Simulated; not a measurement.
# Run report: Li₆AgBr₈, geometry relaxation (part 1 of 3)

The run: geometry relaxation of Li₆AgBr₈ (defect cell, 15 atoms in the cell). Method and program: DFT PBE, scalar-relativistic, plane waves, PAW, spin-polarised.

The structure derives from a Materials Project entry. It belongs to a series of runs on one base structure; here: Ag after trading places with the vacancy, charge +0, atoms relaxed. Figures and captions count atoms from 1; the log counts them from 0 in places.

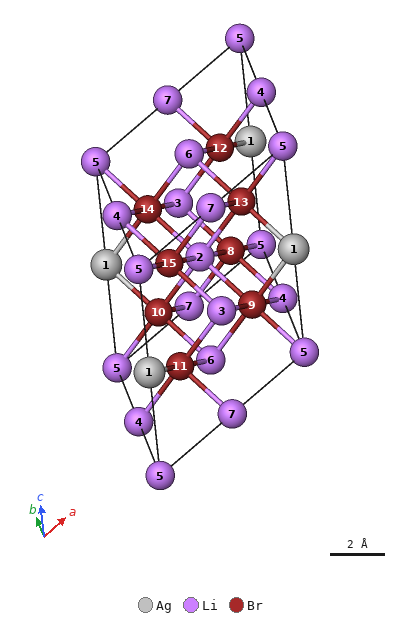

*The input geometry (ball-and-stick view of the cell of the calculation, seen at an oblique angle; atoms are numbered from 1 in the order of the input).*

Near neighbours in the crystal (not all of them lie inside the picture): Ag has 6 Br at 2.75 Å; Li has 6 Br at 2.75 Å; Br has 5 Li at 2.75 Å; Br has 1 Ag at 2.75 Å and 5 Li at 2.75 Å; Br has 1 Ag at 2.75 Å and 4 Li at 2.75 Å.

Input file:
```yaml
crystal:
  lattice:
    - [5.5088933366, 0.0, 5.5088933366]
    - [0.0, -5.5088933366, 5.5088933366]
    - [5.5088933366, -5.5088933366, 0.0]
  atoms:
    - { symbol: Ag, position: [0.0, 0.0, 0.5], spin: 0.14 }
    - { symbol: Li, position: [0.5, 0.5, 0.5] }
    - { symbol: Li, position: [0.5, 0.0, 0.5] }
    - { symbol: Li, position: [0.0, 0.5, 1.0] }
    - { symbol: Li, position: [0.0, 0.0, 1.0] }
    - { symbol: Li, position: [0.5, 0.5, 1.0] }
    - { symbol: Li, position: [0.5, 0.0, 1.0] }
    - { symbol: Br, position: [0.75, 0.75, 0.25] }
    - { symbol: Br, position: [0.75, 0.25, 0.25] }
    - { symbol: Br, position: [0.25, 0.75, 0.25] }
    - { symbol: Br, position: [0.25, 0.25, 0.25] }
    - { symbol: Br, position: [0.75, 0.75, 0.75] }
    - { symbol: Br, position: [0.75, 0.25, 0.75] }
    - { symbol: Br, position: [0.25, 0.75, 0.75] }
    - { symbol: Br, position: [0.25, 0.25, 0.75] }
basis:
  ecutwfc: 420
  xc_grid: 2
kpoints:
  mp_grid: { grid: [2, 2, 2], shift: [0.0, 0.0, 0.0] }
hamiltonian:
  xc: pbe
scf:
  occupations: { method: gaussian, width: 0.02 }
output:
  forces: true
  stress: false
  eigenvalues: true
  populations: true
  write_density: true
  write_potential: true
  elf: true
  volumetric_format: npy
magnetization:
  spin_polarized: true
relax:
  adjacent_minimum: "off"
  f_tol: 0.02
  max_steps: 60
```

Command:
```bash
dft run input.yaml --threads 4 --pin off --max-ram 8192MiB --backend cpu --events-out ev --progress --plain --runs-dir out
```

Log:
```
Engine: dft, x86_64-unknown-linux-gnu
Pseudopotentials: kind: paw
Pseudopotential: Ag, paw, valence charge 19, recommended cutoff 420 eV (normal), Ag.paw
Pseudopotential: Li, paw, valence charge 3, recommended cutoff 420 eV (normal), Li.paw
Pseudopotential: Br, paw, valence charge 7, recommended cutoff 420 eV (normal), Br.paw
Functional definition: PBE
  parameter kappa = 0.804
  parameter beta = 0.06672455060314922
  exchange = pbe_x(kappa = kappa, mu = beta*pi^2/3)
  correlation = pbe_c(beta = beta)
Crystal: 15 atoms, lattice volume = 334.367 Å³
Basis set: ecut = 420 eV, 6423 PW (Γ), exchange–correlation on 108×108×108 points (8 copies of the dense FFT grid, shifted against one another)
Bands: 62, of which v1, the nominal top of the filled ones, is band 47 counted from 1 (46 counted from 0)
Symmetry: 8 space group operations
Space group: Immm (ITA 71), of the structure as read, at distance tolerance 6.9e-5 Å
Magnetic group: BNS 71.533 (UNI 631), of the structure as read, at distance tolerance 6.9e-5 Å
k-points: 5 of 8
Non-local potential: Ag, projectors of the file, l = 0: 3, l = 1: 2, l = 2: 2, l = 3: 1
Non-local potential: Li, projectors of the file, l = 0: 3, l = 1: 2, l = 2: 1
Non-local potential: Br, projectors of the file, l = 0: 2, l = 1: 2, l = 2: 2
PAW form: soft (Blöchl's): semilocal exchange-correlation on the pseudo side does not see the compensation charge
PAW one-centre angular grid: Ag, 590 points (default); XC on 64 Gauss nodes
PAW one-centre angular grid: Li, 110 points (default); XC on 64 Gauss nodes
PAW one-centre angular grid: Br, 110 points (default); XC on 64 Gauss nodes
Initial density: superposition of atomic densities (chi_scale 0.1, normalization cell, long waves kept (reshape's long-wave potential 0.10 eV rms))
Starting moments: Σ|m| = 0.14 μB on 1 of 15 sites
Initial wavefunctions: pseudopotential atomic-orbital guess
Functional: x = pbe(κ = 0.804, μ = 0.2195149727645171), c = pbe(β = 0.06672455060314922)
SCF iter   1: F=—  HF=-31104.869695 eV  |F-HF|=—  |Δ(HF+E_count)|=         —  Δρ=2.44e-2 (↑2.07e-2 ↓2.44e-2)  dr2=7.89e0  dr2_m=1.41e-2  M=0.033 μB ∫|m|=0.036 μB  β_m=0.30  ethr=3.10e-3  ⟨swp⟩=8.2  Hψ=3036  notcnv=0  defer=34
preconditioner: auto → Kerker (q_TF=auto, 2.204 Å⁻¹)  [metal: Δε(μ)=0.004 eV  Ē_g=11.380 eV  σ=0.020 eV  W_gap=0.12  n_scr=58 (ndim 8)  ℏωp=17.4 eV  f_vac=0.003  D(μ)=14.89/eV (n_scr^D=136)]
spin=Collinear: Kerker preconditioning applied to the charge; magnetization (m = ρ↑ − ρ↓) channel mixes plain (no charge-response kernel on spin).
SCF iter   2: F=—  HF=-31103.364773 eV  |F-HF|=—  |Δ(HF+E_count)|=    1.50e0  Δρ=1.25e-2 (↑1.06e-2 ↓1.25e-2)  dr2=2.65e0  dr2_m=5.27e-3  M=0.093 μB ∫|m|=0.096 μB  β_m=0.30  ethr=3.10e-3  ⟨swp⟩=3.0  Hψ=1497  notcnv=0  defer=76
SCF iter   3: F=—  HF=-31102.861936 eV  |F-HF|=—  |Δ(HF+E_count)|=   5.03e-1  Δρ=5.21e-3 (↑5.21e-3 ↓5.16e-3)  dr2=6.58e-1  dr2_m=1.76e-3  M=0.160 μB ∫|m|=0.163 μB  β_m=0.30  ethr=2.85e-3  ⟨swp⟩=3.0  Hψ=1116  notcnv=0  defer=78
SCF iter   4: F=—  HF=-31102.779446 eV  |F-HF|=—  |Δ(HF+E_count)|=   8.25e-2  Δρ=2.81e-3 (↑2.66e-3 ↓2.81e-3)  dr2=2.84e-1  dr2_m=1.32e-3  M=0.198 μB ∫|m|=0.204 μB  β_m=1.00  ethr=7.08e-4  ⟨swp⟩=2.2  Hψ=794  notcnv=0  defer=78
SCF iter   5: F=—  HF=-31102.710648 eV  |F-HF|=—  |Δ(HF+E_count)|=   6.88e-2  Δρ=1.75e-3 (↑1.75e-3 ↓1.57e-3)  dr2=5.37e-2  dr2_m=5.87e-4  M=0.249 μB ∫|m|=0.265 μB  β_m=1.00  ethr=3.05e-4  ⟨swp⟩=3.0  Hψ=883  notcnv=0  defer=78
SCF iter   6: F=—  HF=-31102.713933 eV  |F-HF|=—  |Δ(HF+E_count)|=   3.28e-3  Δρ=1.59e-3 (↑1.59e-3 ↓1.04e-3)  dr2=2.99e-2  dr2_m=8.02e-4  M=0.345 μB ∫|m|=0.363 μB  β_m=1.00  ethr=5.77e-5  ⟨swp⟩=3.4  Hψ=1148  notcnv=0  defer=78
SCF iter   7: F=—  HF=-31102.713498 eV  |F-HF|=—  |Δ(HF+E_count)|=   4.35e-4  Δρ=9.50e-4 (↑9.50e-4 ↓5.71e-4)  dr2=7.92e-3  dr2_m=5.25e-4  M=0.258 μB ∫|m|=0.288 μB  β_m=0.30  ethr=3.22e-5  ⟨swp⟩=2.9  Hψ=1271  notcnv=0  defer=78
SCF iter   8: F=—  HF=-31102.714480 eV  |F-HF|=—  |Δ(HF+E_count)|=   9.82e-4  Δρ=5.87e-4 (↑5.07e-4 ↓5.87e-4)  dr2=7.11e-3  dr2_m=1.37e-5  M=0.319 μB ∫|m|=0.344 μB  β_m=0.30  ethr=8.52e-6  ⟨swp⟩=2.0  Hψ=1055  notcnv=0  defer=78
SCF iter   9: F=—  HF=-31102.715585 eV  |F-HF|=—  |Δ(HF+E_count)|=   1.11e-3  Δρ=5.53e-4 (↑5.53e-4 ↓2.92e-4)  dr2=2.02e-3  dr2_m=2.56e-4  M=0.258 μB ∫|m|=0.287 μB  β_m=0.30  ethr=7.65e-6  ⟨swp⟩=2.0  Hψ=866  notcnv=0  defer=78
SCF iter  10: F=—  HF=-31102.715617 eV  |F-HF|=—  |Δ(HF+E_count)|=   3.23e-5  Δρ=3.38e-4 (↑3.38e-4 ↓1.89e-4)  dr2=8.06e-4  dr2_m=9.42e-5  M=0.265 μB ∫|m|=0.292 μB  β_m=0.30  ethr=2.17e-6  ⟨swp⟩=1.0  Hψ=542  notcnv=0  defer=78
SCF iter  11: F=—  HF=-31102.715759 eV  |F-HF|=—  |Δ(HF+E_count)|=   1.42e-4  Δρ=1.86e-4 (↑1.86e-4 ↓1.84e-4)  dr2=7.15e-4  dr2_m=5.66e-6  M=0.298 μB ∫|m|=0.322 μB  β_m=1.00  ethr=8.67e-7  ⟨swp⟩=2.1  Hψ=798  notcnv=0  defer=78
SCF iter  12: F=—  HF=-31102.715721 eV  |F-HF|=—  |Δ(HF+E_count)|=   3.74e-5  Δρ=1.22e-4 (↑6.75e-5 ↓1.22e-4)  dr2=1.90e-4  dr2_m=4.33e-6  M=0.292 μB ∫|m|=0.317 μB  β_m=0.30  ethr=7.69e-7  ⟨swp⟩=1.0  Hψ=542  notcnv=0  defer=78
SCF iter  13: F=—  HF=-31102.715741 eV  |F-HF|=—  |Δ(HF+E_count)|=   1.94e-5  Δρ=7.93e-5 (↑5.54e-5 ↓7.93e-5)  dr2=1.42e-5  dr2_m=1.18e-5  M=0.284 μB ∫|m|=0.310 μB  β_m=0.30  ethr=2.05e-7  ⟨swp⟩=2.2  Hψ=700  notcnv=0  defer=78
SCF iter  14: F=—  HF=-31102.715749 eV  |F-HF|=—  |Δ(HF+E_count)|=   8.51e-6  Δρ=7.20e-5 (↑7.20e-5 ↓5.97e-5)  dr2=1.11e-5  dr2_m=1.20e-5  M=0.280 μB ∫|m|=0.305 μB  β_m=0.30  ethr=1.08e-8  ⟨swp⟩=32.7  Hψ=6458  notcnv=0
SCF iter  15: F=—  HF=-31102.715754 eV  |F-HF|=—  |Δ(HF+E_count)|=   4.12e-6  Δρ=4.68e-5 (↑4.68e-5 ↓4.06e-5)  dr2=4.28e-6  dr2_m=5.43e-6  M=0.281 μB ∫|m|=0.306 μB  β_m=0.30  ethr=1.08e-8  ⟨swp⟩=11.3  Hψ=4383  notcnv=0
Mixer restart at iter 15: flushing history
spin-set hold released at iteration 15 (site moments' squared step at or under half its running peak, from the soft ceiling on): the magnetisation degrees of freedom join the quasi-Newton model from the next iteration; the mixer history was flushed
SCF iter  16: F=—  HF=-31102.715755 eV  |F-HF|=—  |Δ(HF+E_count)|=   1.75e-6  Δρ=3.15e-5 (↑3.15e-5 ↓3.02e-5)  dr2=2.35e-6  dr2_m=2.71e-6  M=0.280 μB ∫|m|=0.305 μB  β_m=0.65  ethr=4.60e-9  ⟨swp⟩=9.2  Hψ=3894  notcnv=0
preconditioner: auto → Resta (q_TF=auto, 2.204 Å⁻¹)  ε∞=3.3  [insulator: Δε(μ)=0.075 eV  Ē_g=11.341 eV  σ=0.020 eV  W_gap=0.60  n_scr=58 (ndim 8)  ℏωp=17.4 eV  f_vac=0.007  D(μ)=9.97/eV (n_scr^D=64)  ε∞_Penn≈3.3]
spin=Collinear: Resta preconditioning applied to the charge; magnetization (m = ρ↑ − ρ↓) channel mixes plain (no charge-response kernel on spin).
SCF iter  17: F=—  HF=-31102.715757 eV  |F-HF|=—  |Δ(HF+E_count)|=   2.13e-6  Δρ=1.49e-5 (↑1.49e-5 ↓1.09e-5)  dr2=2.77e-6  dr2_m=2.23e-7  M=0.279 μB ∫|m|=0.303 μB  β_m=0.55  ethr=2.53e-9  ⟨swp⟩=11.6  Hψ=4463  notcnv=0
SCF iter  18: F=—  HF=-31102.715757 eV  |F-HF|=—  |Δ(HF+E_count)|=   2.03e-7  Δρ=6.85e-6 (↑6.85e-6 ↓2.62e-6)  dr2=2.06e-7  dr2_m=5.07e-8  M=0.280 μB ∫|m|=0.304 μB  β_m=0.76  ethr=2.53e-9  ⟨swp⟩=9.4  Hψ=3919  notcnv=0
SCF iter  19: F=-31102.715757 eV  HF=-31102.715757 eV  |F-HF|=2.77e-8  |Δ(HF+E_count)|=   2.08e-8  Δρ=2.54e-6 (↑1.54e-6 ↓2.54e-6)  dr2=4.70e-8  dr2_m=7.71e-9  M=0.279 μB ∫|m|=0.304 μB  ethr=2.22e-10  ⟨swp⟩=8.0  Hψ=3454  notcnv=0
SCF 1 converged in 19 iterations: F = -31102.715757 eV  dr2 = 4.70e-8
  greatest PAW one-centre occupation: 1.000 electrons in one spin orbital (limit 2), on the Ag atom at site 0 (counted from 0), in its partial waves of l = 0
relax step   1: F+E_penalty+E_count = -31102.71575719 eV  Δ(F+E_penalty+E_count) = +0.000e0 eV  max|allowed force component| = 2.046e-1 eV/Å  Δτ_max = 0.0000 Å  (19 SCF iters, dr2 threshold 1.00e-5 eV, accepted)
Initial density: handed on by an earlier stage of this run
Starting moments: Σ|m| = 0.14 μB on 1 of 15 sites; this step starts from the density that it was given
Initial wavefunctions: those handed on with the density
iter 1 solved again at ethr=7.56e-5 eV; its pass at ethr=3.10e-3 eV (dr2=7.03e-2 eV) is discarded
SCF iter   1: F=—  HF=-31102.676351 eV  |F-HF|=—  |Δ(HF+E_count)|=         —  Δρ=2.98e-3 (↑1.90e-3 ↓2.98e-3)  dr2=7.01e-2  dr2_m=4.31e-3  M=0.459 μB ∫|m|=0.473 μB  β_m=0.30  ethr=7.56e-5  ⟨swp⟩=2.4  Hψ=2523  notcnv=0  defer=82
preconditioner: auto → Resta (q_TF=auto, 2.204 Å⁻¹)  ε∞=3.3  [insulator: Δε(μ)=0.020 eV  Ē_g=11.349 eV  σ=0.020 eV  W_gap=0.51  n_scr=58 (ndim 8)  ℏωp=17.4 eV  f_vac=0.017  D(μ)=11.87/eV (n_scr^D=88)  ε∞_Penn≈3.3]
spin=Collinear: Resta preconditioning applied to the charge; magnetization (m = ρ↑ − ρ↓) channel mixes plain (no charge-response kernel on spin).
SCF iter   2: F=—  HF=-31102.665137 eV  |F-HF|=—  |Δ(HF+E_count)|=   1.12e-2  Δρ=1.71e-3 (↑1.28e-3 ↓1.71e-3)  dr2=1.95e-2  dr2_m=2.41e-3  M=0.492 μB ∫|m|=0.508 μB  β_m=0.45  ethr=7.53e-5  ⟨swp⟩=2.0  Hψ=570  notcnv=0  defer=82
SCF iter   3: F=—  HF=-31102.662645 eV  |F-HF|=—  |Δ(HF+E_count)|=   2.49e-3  Δρ=5.77e-4 (↑5.67e-4 ↓5.77e-4)  dr2=2.85e-3  dr2_m=4.17e-4  M=0.498 μB ∫|m|=0.521 μB  β_m=0.57  ethr=2.09e-5  ⟨swp⟩=2.2  Hψ=812  notcnv=0  defer=82
SCF iter   4: F=—  HF=-31102.662701 eV  |F-HF|=—  |Δ(HF+E_count)|=   5.61e-5  Δρ=2.07e-4 (↑1.45e-4 ↓2.07e-4)  dr2=4.22e-4  dr2_m=3.55e-5  M=0.500 μB ∫|m|=0.528 μB  β_m=0.60  ethr=3.07e-6  ⟨swp⟩=2.3  Hψ=829  notcnv=0  defer=82
SCF iter   5: F=—  HF=-31102.662632 eV  |F-HF|=—  |Δ(HF+E_count)|=   6.93e-5  Δρ=6.00e-5 (↑5.14e-5 ↓6.00e-5)  dr2=5.37e-5  dr2_m=9.95e-7  M=0.500 μB ∫|m|=0.530 μB  β_m=0.75  ethr=4.54e-7  ⟨swp⟩=2.0  Hψ=805  notcnv=0  defer=82
SCF iter   6: F=—  HF=-31102.662642 eV  |F-HF|=—  |Δ(HF+E_count)|=   1.01e-5  Δρ=2.84e-5 (↑2.84e-5 ↓2.52e-5)  dr2=1.10e-5  dr2_m=2.56e-7  M=0.501 μB ∫|m|=0.531 μB  β_m=0.78  ethr=5.78e-8  ⟨swp⟩=2.0  Hψ=990  notcnv=0  defer=82
iter 7 did not close the SCF: its close was put off for a magnetic moment that had not settled (scf_convergence_deferred on its scf_iter line)
SCF iter   7: F=-31102.662644 eV  HF=-31102.662644 eV  |F-HF|=5.69e-7  |Δ(HF+E_count)|=   1.33e-6  Δρ=7.25e-6 (↑4.61e-6 ↓7.25e-6)  dr2=6.86e-7  dr2_m=2.83e-8  M=0.501 μB ∫|m|=0.531 μB  β_m=0.86  ethr=2.81e-9  ⟨swp⟩=24.3  Hψ=6044  notcnv=0
SCF iter   8: F=-31102.662644 eV  HF=-31102.662644 eV  |F-HF|=8.50e-8  |Δ(HF+E_count)|=   6.88e-7  Δρ=1.75e-6 (↑1.38e-6 ↓1.75e-6)  dr2=6.06e-8  dr2_m=2.14e-9  M=0.501 μB ∫|m|=0.531 μB  ethr=7.37e-10  ⟨swp⟩=9.8  Hψ=4248  notcnv=0
SCF 2 converged in 8 iterations: F = -31102.662644 eV  dr2 = 6.06e-8
relax step   2: F+E_penalty+E_count = -31102.66264428 eV  Δ(F+E_penalty+E_count) = +5.311e-2 eV  max|allowed force component| = 4.351e-1 eV/Å  Δτ_max = 0.1950 Å  (8 SCF iters, dr2 threshold 2.62e-6 eV, rejected (line search))
```

Timing: the PBE relaxation behind this (15 atoms in its input) took 24 s of wall time on 4 threads of Intel Xeon 6975P-C (Granite Rapids), with a peak memory of 0.99 GiB. The host was shared with other jobs. The program was a development build.
